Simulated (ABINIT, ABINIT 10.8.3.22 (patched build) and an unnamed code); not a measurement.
**KBr (Pm-3m): Bethe-Salpeter spectra with ABINIT**

Aim: the absorption spectrum of KBr (Pm-3m) with electron-hole interaction, and what each part of the kernel does.

Main program and level: ABINIT 10.8.3.22 (patched build) and the unnamed code; LDA and many-body steps on it, plane waves.

## 1. The structure

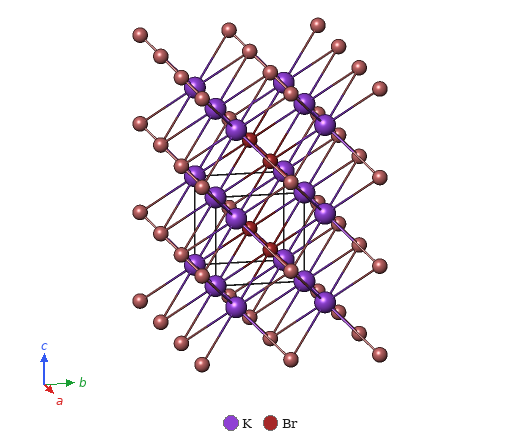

The starting structure, seen slightly off an axis (potassium purple, bromine red). 2×1×2 cells are drawn. Some periodic images of atoms are drawn too.

The cell and positions are those that the Materials Project relaxed with its own functionals (PBE, PBE+U or r2SCAN), kept fixed. This is not the form that KBr usually takes at ambient conditions.

## 2. Empty states on the mesh, 2×2×2 mesh, 44 bands

This step: ABINIT 10.8.3.22 (patched build); DFT, LDA, plane waves, norm-conserving pseudopotentials.

The sums over transitions need many empty states on a uniform mesh; this step solves for them.

run.abi reads:

```
acell 3*1.0 Angstrom
rprim 
  4.043499000000 0.000000000000 0.000000000000
  0.000000000000 4.043499000000 0.000000000000
  0.000000000000 0.000000000000 4.043499000000
ntypat 2
znucl 19 35
natom 2
typat 1 2
xred 
  0.000000000000 0.000000000000 0.000000000000
  0.500000000000 0.500000000000 0.500000000000
pp_dirpath "pseudos"
pseudos "K.upf, Br.upf"
ecut 32
ngkpt 2 2 2
nshiftk 1
shiftk 0 0 0
kptopt 1
chksymbreak 0
iscf -2
irdden 1
istwfk *1
nband 44
nbdbuf 4
tolwfr 1e-09
nstep 60
prtvol 0
indata_prefix "in"
outdata_prefix "out"
tmpdata_prefix "tmp"
```

The run is started by

```bash
abinit run.abi > log
```

Numbers of over 12 decimals in the logs are rounded to 6 here.

Log:

```text
.Version 10.8.3.22 of ABINIT. v10.8.2 released Aug 2026.

 Symmetries : space group Pm -3 m (#221); Bravais cP (primitive cubic)
[... echo of the input left out ...]
== DATASET  1 ==================================================================
-   mpi_nproc: 1, omp_nthreads: -1 (-1 if OMP is not activated)

--- !DatasetInfo
iteration_state: {dtset: 1, }
dimensions: {natom: 2, nkpt: 4, mband: 44, nsppol: 1, nspinor: 1, nspden: 1, mpw: 3900, }
cutoff_energies: {ecut:  32.0, pawecutdg:  -1.0, }
[...]
0.63596    0.76634    0.80134    0.80134    0.87976    0.99411    0.99411    0.99411
   1.10569    1.10569    1.10569    1.11747    1.11747    1.19457    1.19457    1.19457
   1.19610    1.41063    1.42460    1.42648
 prteigrs : prtvol=0 or 1, do not print more k-points.

== END DATASET(S) ==============================================================
================================================================================

 -outvars: echo values of variables after computation  --------
            nband          44
             nkpt           4
          spgroup         221
 [... the other variables as echoed above ...]

 Calculation completed.
```

The job ended after 14 s (1 MPI rank of Arm Neoverse V1, shared host; peak memory 0.07 GiB).

Numbers from this step:

| Quantity | Value |
| --- | --- |
| gap | 3.473 eV |
| k of the valence top | 0.5, 0.5, 0 |
| k of the conduction bottom | 0, 0, 0 |
| least direct gap | 3.741 eV |
| k points computed | 4 |
| lowest point of the top converged band, above the valence top | 31.26 eV |

On this mesh the gap is 3.473 eV.

The density comes from a self-consistent run that is not shown.

## 3. Screening, 2×2×2 mesh, 40 bands, screening to 98 eV

The RPA dielectric matrix is built and inverted for each q.

This step: RPA screening on LDA, plane waves, norm-conserving pseudopotentials.

Edit run.abi of step 2 so:

```diff
@@ -20,10 +20,11 @@
 chksymbreak 0
-iscf -2
-irdden 1
 istwfk *1
-nband 44
-nbdbuf 4
-tolwfr 1e-09
-nstep 60
-prtvol 0
+occopt 1
+irdwfk 1
+optdriver 3
+nband 40
+ecuteps 3.6
+inclvkb 2
+awtr 1
+symchi 1
 indata_prefix "in"
```

The run is started by

```bash
abinit run.abi > log
```

Log:

```text
.Version 10.8.3.22 of ABINIT. v10.8.2 released Aug 2026.

 Symmetries : space group Pm -3 m (#221); Bravais cP (primitive cubic)
[... echo of the input left out ...]
== DATASET  1 ==================================================================
-   mpi_nproc: 1, omp_nthreads: -1 (-1 if OMP is not activated)

--- !DatasetInfo
iteration_state: {dtset: 1, }
dimensions: {natom: 2, nkpt: 4, mband: 40, nsppol: 1, nspinor: 1, nspden: 1, mpw: 3900, }
cutoff_energies: {ecut:  32.0, pawecutdg:  -1.0, }
[...]
--------------------------------------------------------------------------------
[... chi0 elements left out ...]
 For q-point:  0.000010 0.000020 0.000030
  dielectric constant =   3.6021
  dielectric constant without local fields =   4.2491

  Average fulfillment of the sum rule on Im[epsilon] for q-point    1 :     53.41  [%]
[... wings left out ...]
  q-point number  2        q = ( 0.500000, 0.000000, 0.000000) [r.l.u.]
--------------------------------------------------------------------------------
[... chi0 elements left out ...]
  Average fulfillment of the sum rule on Im[epsilon] for q-point    2 :     66.25  [%]

 [... 2 further q-points ...]
```

The job ended after 4.5 s (1 MPI rank; peak memory 0.12 GiB).

This step gave:

```
ε∞ with local fields, on this mesh, along the program's q direction : 3.602
the same without local fields                                       : 4.249
plasma frequency                                                    : 18.27 eV
plane waves in the screening matrix                                 : 147
```

Local fields lower ε∞ by 15 %. On a Γ-centred mesh this coarse the value itself is usually too large, while a short band sum pulls it down.

## 4. Self-energy, 2×2×2 mesh, 40 bands, screening to 98 eV

The self-energy is evaluated for the states that the input lists, and the levels follow from it, in one-shot runs by the linearised quasiparticle equation.

This step: G0W0 on LDA, plane waves, norm-conserving pseudopotentials.

Edit run.abi of step 3 so:

```diff
@@ -23,8 +23,17 @@
 irdwfk 1
-optdriver 3
+optdriver 4
 nband 40
+gwcalctyp 0
+ecutsigx 32
+symsigma 1
+nkptgw 2
+kptgw 
+  0.5000000000 0.5000000000 0.0000000000
+  0.0000000000 0.0000000000 0.0000000000
+bdgw 
+  6 10
+  6 11
 ecuteps 3.6
-inclvkb 2
-awtr 1
-symchi 1
+irdscr 1
+ppmodel 1
 indata_prefix "in"
```

The run is started by

```bash
abinit run.abi > log
```

Log:

```text
.Version 10.8.3.22 of ABINIT. v10.8.2 released Aug 2026.

 Symmetries : space group Pm -3 m (#221); Bravais cP (primitive cubic)
[... echo of the input left out ...]
== DATASET  1 ==================================================================
-   mpi_nproc: 1, omp_nthreads: -1 (-1 if OMP is not activated)

--- !DatasetInfo
iteration_state: {dtset: 1, }
dimensions: {natom: 2, nkpt: 4, mband: 40, nsppol: 1, nspinor: 1, nspden: 1, mpw: 3900, }
cutoff_energies: {ecut:  32.0, pawecutdg:  -1.0, }
[...]
Band     E0 <VxcDFT>   SigX SigC(E0)      Z dSigC/dE  Sig(E)    E-E0       E
[...]
10   6.528  -8.328  -3.363  -2.923   0.848  -0.179  -6.596   1.732   8.260
       11   6.528  -8.328  -3.363  -2.923   0.848  -0.179  -6.596   1.732   8.260

== END DATASET(S) ==============================================================
================================================================================

 -outvars: echo values of variables after computation  --------
           etotal      0.0000000000E+00
            nband          40
             nkpt           4
          spgroup         221
 [... the other variables as echoed above ...]

 Calculation completed.
```

Run time: 5 s. Hardware: 1 MPI rank; peak memory 0.14 GiB.

This step gave:

| Item | Value |
| --- | --- |
| G0W0 gap on the points computed | 5.759 eV |
| starting gap on the mesh | 3.473 eV |
| k of the valence top | 0.5, 0.5, 0 |
| k of the conduction bottom | 0, 0, 0 |
| least direct G0W0 gap on the computed points | 6.059 eV |

The gap on the mesh goes from 3.47 eV to 5.76 eV, a correction of +2.29 eV.

The gap opens by 2.286 eV; the next steps shift the empty bands rigidly by 2.286 eV.

## 5. Excitons

Light makes an electron and a hole together. The Bethe-Salpeter equation adds their screened attraction and their exchange, in a window of bands around the gap.

This step: Bethe-Salpeter equation on LDA with a scissors shift, plane waves, norm-conserving pseudopotentials.

Edit run.abi of step 4 so:

```diff
@@ -23,17 +23,17 @@
 irdwfk 1
-optdriver 4
-nband 40
-gwcalctyp 0
-ecutsigx 32
-symsigma 1
-nkptgw 2
-kptgw 
-  0.5000000000 0.5000000000 0.0000000000
-  0.0000000000 0.0000000000 0.0000000000
-bdgw 
-  6 10
-  6 11
+optdriver 99
+bs_calctype 1
+mbpt_sciss 2.286 eV
+bs_loband 6
+nband 12
+bs_exchange_term 1
+bs_coulomb_term 11
+bs_coupling 0
+bs_algorithm 1
+bs_freq_mesh 0 12 0.1 eV
+zcut 0.15 eV
 ecuteps 3.6
+ecutwfn 16
+inclvkb 2
 irdscr 1
-ppmodel 1
 indata_prefix "in"
```

The run is started by

```bash
abinit run.abi > log
```

Log:

```text
.Version 10.8.3.22 of ABINIT. v10.8.2 released Aug 2026.

 Symmetries : space group Pm -3 m (#221); Bravais cP (primitive cubic)
[... echo of the input left out ...]
== DATASET  1 ==================================================================
-   mpi_nproc: 1, omp_nthreads: -1 (-1 if OMP is not activated)

--- !DatasetInfo
iteration_state: {dtset: 1, }
dimensions: {natom: 2, nkpt: 4, mband: 12, nsppol: 1, nspinor: 1, nspden: 1, mpw: 1406, }
cutoff_energies: {ecut:  16.0, pawecutdg:  -1.0, }
electrons: {nelect:   1.60000000E+01, charge:   0.00000000E+00, occopt:   1.00000000E+00, tsmear:   1.00000000E-02, }

 Exciton: Calculation of dielectric properties by solving the Bethe-Salpeter equation
 in frequency domain and reciprocal space on a transitions basis set.
 Based on a program developed by L. Reining, V. Olevano, F. Sottile,
 S. Albrecht, and G. Onida. Incorporated in ABINIT by M. Giantomassi.

.Using double precision arithmetic ; gwpc =  8

[... cell and pseudopotentials left out ...]
--------------------------------------------------------------------------------

 ==== K-mesh for the wavefunctions ====
 Number of points in the irreducible wedge :     4
[... list of points left out ...]
 Together with 48 symmetry operations and time-reversal symmetry
 yields     8 points in the full Brillouin Zone.

 ==== Q-mesh for the screening function ====
 Number of points in the irreducible wedge :     4
[... list of points left out ...]
 Together with 48 symmetry operations and time-reversal symmetry
 yields     8 points in the full Brillouin Zone.

 vcoul_init : cutoff-mode = AUXILIARY_FUNCTION
 q-points for optical limit:   1
     1)      0.000010    0.000020    0.000030
 setmesh: FFT mesh size selected  =    20x   20x   20
          total number of points  =         8000

 ==== Fundamental parameters for the solution of the Bethe-Salpeter equation: ====
 Algorithm: Direct diagonalization.
 Dimension of the v, W matrices,  npweps  = 147
 Cutoff for the wavefunctions,    npwwfn  = 1357
 Number of k-points in the IBZ,   nkibz   = 4
 Highest empty band included,     nband   = 12
 === Spin UP ===
 Number of resonant transitions          96
 Lowest occupied state                   6
 Highest occupied state                  8
 Lowest unoccupied state                 9
 Highest unoccupied state                12
 Minimum frequency [eV]           Emin    =   0.00
 Maximum frequency [eV]           Emax    =  12.00
 Frequency step [eV]              dE      =   0.10
 Lorentzian broadening [eV]       eta     =   0.15
 RPA L0 with KS energies and KS wavefunctions
 Scissors operator energy [eV] =          2.29
 Local fields effects (v term) included
 Excitonic effects (W term) included
 Full W_GG' included
 W is read from an external SCR file
 Resonant-only calculation (Hermitian case)

 Calculating epsilon_Macro(q-->0,w), along the following directions:
 q = (  1.216120  0.000000  0.000000) [r.l.u.]
 q = (  0.000000  1.216120  0.000000) [r.l.u.]
 q = (  0.000000  0.000000  1.216120) [r.l.u.]
 q = (  1.216120  0.000000  0.000000) [r.l.u.]
 q = (  0.000000  1.216120  0.000000) [r.l.u.]
 q = (  0.000000  0.000000  1.216120) [r.l.u.]
 Number of electrons calculated from density =   15.9977; Expected =   16.0000
 average of density, n =  0.035858
 r_s =    1.8812
 omega_plasma =   18.2663 [eV]

. Writing resonant excitonic Hamiltonian on file out_BSR; file size=   0.00 [Gb].
 Direct diagonalization of the resonant excitonic Hamiltonian, Matrix size= 96
. Using LAPACK sequential version.
 Excitonic eigenvalues in eV up to n=   32
   4.72624   4.72634   4.72634   5.97839   5.99784   5.99794   6.72543   6.72608
   6.72621   6.80641   6.80642   6.80646   7.18164   7.18190   7.18193   7.37059
   7.37092   7.37129   7.50479   7.50486   7.50546   7.66674   7.66685   7.66705
   7.69185   7.69196   7.69279   8.23534   8.23542   8.23596   8.30153   8.30166

 First excitonic eigenvalue=    4.73 [eV]
 Last  excitonic eigenvalue=   12.01 [eV]

 GW  direct gap       6.03  0.00 [eV]
 EXC direct gap       4.73  0.00 [eV]
 EXC binding energy   1.30  0.00 [eV]

 Excitonic eigenvalues up to the GW energy gap [eV]
  1 (  4.73  0.00)
  2 (  4.73  0.00)
  3 (  4.73  0.00)
  4 (  5.98  0.00)
  5 (  6.00  0.00)
  6 (  6.00  0.00)

 Macroscopic dielectric function:
 omega [eV] <KS_RPA_nlf>  <GW_RPA_nlf>  <BSE>
   0.0000   3.6114   0.0000   2.8663   0.0000   3.4040   0.0000
   0.1000   3.6123   0.0028   2.8666   0.0009   3.4047   0.0020
   0.2000   3.6151   0.0056   2.8675   0.0018   3.4067   0.0041
   0.3000   3.6198   0.0085   2.8689   0.0027   3.4101   0.0062
   0.4000   3.6263   0.0114   2.8710   0.0035   3.4149   0.0083
   0.5000   3.6349   0.0143   2.8736   0.0044   3.4211   0.0104
   0.6000   3.6454   0.0174   2.8769   0.0054   3.4288   0.0126
   0.7000   3.6580   0.0206   2.8808   0.0063   3.4379   0.0148
   0.8000   3.6727   0.0239   2.8853   0.0072   3.4485   0.0171
   0.9000   3.6897   0.0273   2.8904   0.0082   3.4607   0.0195

 Writing KS-RPA macroscopic dielectric function without local fields to file: out_RPA_NLF_MDF
 Writing GW-RPA macroscopic dielectric function without local fields to file: out_GW_NLF_MDF
 Writing EXC Macroscopic dielectric function to file: out_EXC_MDF

== END DATASET(S) ==============================================================
================================================================================

 -outvars: echo values of variables after computation  --------
           etotal      0.0000000000E+00
            nband          12
             nkpt           4
          spgroup         221
 [... the other variables as echoed above ...]

 Calculation completed.
```

Wall time 2.9 s (1 MPI rank); peak memory 0.07 GiB.

Numbers from this step:

```yaml
direct_gap_of_the_transition_levels: 6.027 eV
transitions_in_the_window: 96
first_strong_exciton_over_a_fiftieth_of_the_strongest_listed: 4.726 eV
lowest_state: 4.726 eV
binding_of_the_lowest_state_below_the_direct_gap: 1.301 eV
coulomb_term_of_one_mesh_cell: 1.404 eV
```

The binding is 0.93 times the screened Coulomb term of one mesh cell (1.40 eV), so it is not shown settled.

The lowest state lies at 4.726 eV, 1.301 eV under the direct gap.

Lines within 3 meV are set at the lowest of them, and the highest group, which the list may cut short, is left out; lines within 3 meV are set at the lowest of them, and the highest group, which the list may cut short, is left out. Exciton lines, with heights relative to the strongest:

| position (eV) | lines merged | oscillator strength, relative |
| --- | --- | --- |
| 4.726 | 3 | 100 |
| 5.978 | 1 | 0.0 |
| 5.998 | 2 | 0.0 |
| 6.725 | 3 | 86 |
| 6.806 | 3 | 0.0 |

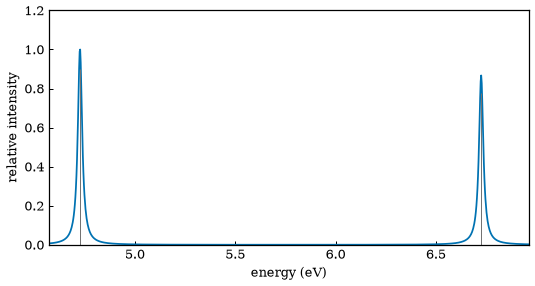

The exciton spectrum, broadened with Lorentzians of width 0.026 eV; bars mark the lines.

The ε₂ has structure finer than the step of the table below, so its rows give means over 0.5 eV, whole bins alone (the curve runs from 0 to 11.9 eV). Peaks (eV: height): BSE 4.70: 14.9, 6.70: 13.3, 7.50: 9.54, 9.00: 3.28, 10.10: 5.69, 10.50: 5.13; no electron-hole interaction 6.00: 8.95, 8.60: 19.8, 11.30: 7.19; Kohn-Sham, no shift 3.70: 8.59, 6.30: 19.6, 9.00: 7.47.

Mean over the three Cartesian directions of q; broadening 0.15 eV; transition window only. Limits: finite bands, cutoff and mesh; no spin-orbit coupling; coarse k mesh; exciton not shown settled in the k mesh. Table of ε₂ by photon energy; means over each step:

| photon energy (eV) | BSE | no electron-hole interaction | Kohn-Sham, no shift |
| --- | --- | --- | --- |
| 0.5 | 0.0105 | 0.00446 | 0.0145 |
| 1.0 | 0.0221 | 0.00918 | 0.0313 |
| 1.5 | 0.0366 | 0.0145 | 0.0545 |
| 2.0 | 0.0565 | 0.0208 | 0.0928 |
| 2.5 | 0.0876 | 0.0287 | 0.175 |
| 3.0 | 0.144 | 0.0394 | 0.467 |
| 3.5 | 0.277 | 0.0550 | 3.70 |
| 4.0 | 0.778 | 0.0806 | 3.50 |
| 4.5 | 6.50 | 0.130 | 0.612 |
| 5.0 | 5.43 | 0.258 | 0.592 |
| 5.5 | 0.902 | 0.957 | 1.86 |
| 6.0 | 0.968 | 5.61 | 8.74 |
| 6.5 | 5.95 | 1.30 | 11.0 |
| 7.0 | 6.27 | 0.526 | 1.55 |
| 7.5 | 6.38 | 0.816 | 1.51 |
| 8.0 | 1.43 | 3.94 | 2.60 |
| 8.5 | 0.731 | 13.4 | 3.43 |
| 9.0 | 2.22 | 4.68 | 5.72 |
| 9.5 | 1.36 | 1.11 | 2.29 |
| 10.0 | 3.83 | 2.52 | 0.599 |
| 10.5 | 3.85 | 2.16 | 0.203 |
| 11.0 | 1.27 | 4.91 | 0.116 |
| 11.5 | 0.287 | 4.69 | 0.0784 |

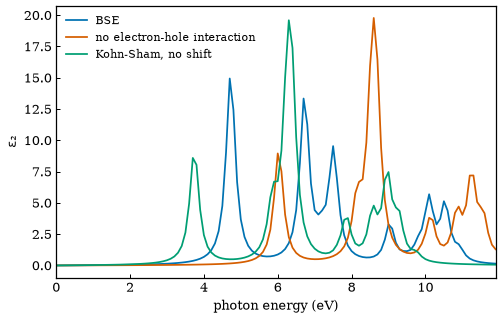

ε₂ against photon energy.

## 6. Triplet (no exchange term)

Edit run.abi of step 5 so:

```diff
@@ -27,4 +27,4 @@
 bs_loband 6
-nband 12
-bs_exchange_term 1
+nband 11
+bs_exchange_term 0
 bs_coulomb_term 11
@@ -32,3 +32,3 @@
 bs_algorithm 1
-bs_freq_mesh 0 12 0.1 eV
+bs_freq_mesh 0 10 0.1 eV
 zcut 0.15 eV
```

The run is started by

```bash
abinit run.abi > log
```

Log:

```text
.Version 10.8.3.22 of ABINIT. v10.8.2 released Aug 2026.

 Symmetries : space group Pm -3 m (#221); Bravais cP (primitive cubic)
[... echo of the input left out ...]
== DATASET  1 ==================================================================
-   mpi_nproc: 1, omp_nthreads: -1 (-1 if OMP is not activated)

--- !DatasetInfo
iteration_state: {dtset: 1, }
dimensions: {natom: 2, nkpt: 4, mband: 11, nsppol: 1, nspinor: 1, nspden: 1, mpw: 1406, }
cutoff_energies: {ecut:  16.0, pawecutdg:  -1.0, }
electrons: {nelect:   1.60000000E+01, charge:   0.00000000E+00, occopt:   1.00000000E+00, tsmear:   1.00000000E-02, }

 Exciton: Calculation of dielectric properties by solving the Bethe-Salpeter equation
 in frequency domain and reciprocal space on a transitions basis set.
 Based on a program developed by L. Reining, V. Olevano, F. Sottile,
 S. Albrecht, and G. Onida. Incorporated in ABINIT by M. Giantomassi.

.Using double precision arithmetic ; gwpc =  8

[... cell and pseudopotentials left out ...]
--------------------------------------------------------------------------------

 ==== K-mesh for the wavefunctions ====
 Number of points in the irreducible wedge :     4
[... list of points left out ...]
 Together with 48 symmetry operations and time-reversal symmetry
 yields     8 points in the full Brillouin Zone.

 ==== Q-mesh for the screening function ====
 Number of points in the irreducible wedge :     4
[... list of points left out ...]
 Together with 48 symmetry operations and time-reversal symmetry
 yields     8 points in the full Brillouin Zone.

 vcoul_init : cutoff-mode = AUXILIARY_FUNCTION
 q-points for optical limit:   1
     1)      0.000010    0.000020    0.000030
 setmesh: FFT mesh size selected  =    20x   20x   20
[...]
average of density, n =  0.035858
 r_s =    1.8812
 omega_plasma =   18.2663 [eV]

. Writing resonant excitonic Hamiltonian on file out_BSR; file size=   0.00 [Gb].
 Direct diagonalization of the resonant excitonic Hamiltonian, Matrix size= 72
. Using LAPACK sequential version.
 Excitonic eigenvalues in eV up to n=   32
   4.60171   4.60193   4.60196   5.93783   6.00270   6.00270   6.63437   6.63492
   6.63513   6.77942   6.77951   6.77972   7.11198   7.11280   7.11293   7.25732
   7.25928   7.26033   7.32010   7.32094   7.32240   7.66212   7.66224   7.66246
   7.67240   7.67250   7.67329   8.22383   8.22383   8.22433   8.30016   8.30021

 First excitonic eigenvalue=    4.60 [eV]
 Last  excitonic eigenvalue=   10.45 [eV]

 GW  direct gap       6.03  0.00 [eV]
 EXC direct gap       4.60  0.00 [eV]
 EXC binding energy   1.43  0.00 [eV]

 Excitonic eigenvalues up to the GW energy gap [eV]
  1 (  4.60  0.00)
  2 (  4.60  0.00)
  3 (  4.60  0.00)
  4 (  5.94  0.00)
  5 (  6.00  0.00)
  6 (  6.00  0.00)

 Macroscopic dielectric function:
 omega [eV] <KS_RPA_nlf>  <GW_RPA_nlf>  <BSE>
   0.0000   3.2594   0.0000   2.5867   0.0000   3.1948   0.0000
   0.1000   3.2603   0.0027   2.5870   0.0008   3.1956   0.0022
   0.2000   3.2630   0.0053   2.5878   0.0016   3.1978   0.0045
[...]
0.8000   3.3178   0.0228   2.6043   0.0067   3.2433   0.0187
   0.9000   3.3340   0.0261   2.6090   0.0076   3.2566   0.0214

 Writing KS-RPA macroscopic dielectric function without local fields to file: out_RPA_NLF_MDF
 Writing GW-RPA macroscopic dielectric function without local fields to file: out_GW_NLF_MDF
 Writing EXC Macroscopic dielectric function to file: out_EXC_MDF

== END DATASET(S) ==============================================================
================================================================================

 -outvars: echo values of variables after computation  --------
           etotal      0.0000000000E+00
            nband          11
             nkpt           4
          spgroup         221
 [... the other variables as echoed above ...]

 Calculation completed.
```

Wall time 2.6 s (1 MPI rank); peak memory 0.07 GiB.

The lowest triplet lies at 4.602 eV; without spin-orbit coupling triplets are dark, so no spectrum is read.

[end of part 1 of 3]

[Paths, hosts, dates, memory and timing lines, banners, echoed tables and standing remarks are left out of the program output.]

[Logs are printed without paths, hosts, clocks, repeated set-up lines and the standing remarks that a program may print on its own settings, such as how far it seeks lower states.]

[Runs of the session that timed out or met a known fault of the program may be left out.]

[Hosts, paths, dates, database ids (printed as entryN), source tags and the programs' standing remarks are cut or masked in the printed files.]

[G0W0 gaps are taken among the corrected bands and points alone; a level outside them can change the order at an edge.]

[Where the unnamed code stands beside ABINIT at settings called matched, ABINIT's density can come from a denser mesh and the files from another edition; pairs whose starting gaps differed by over 0.03 eV were left out, so agreement reads better than it is.]
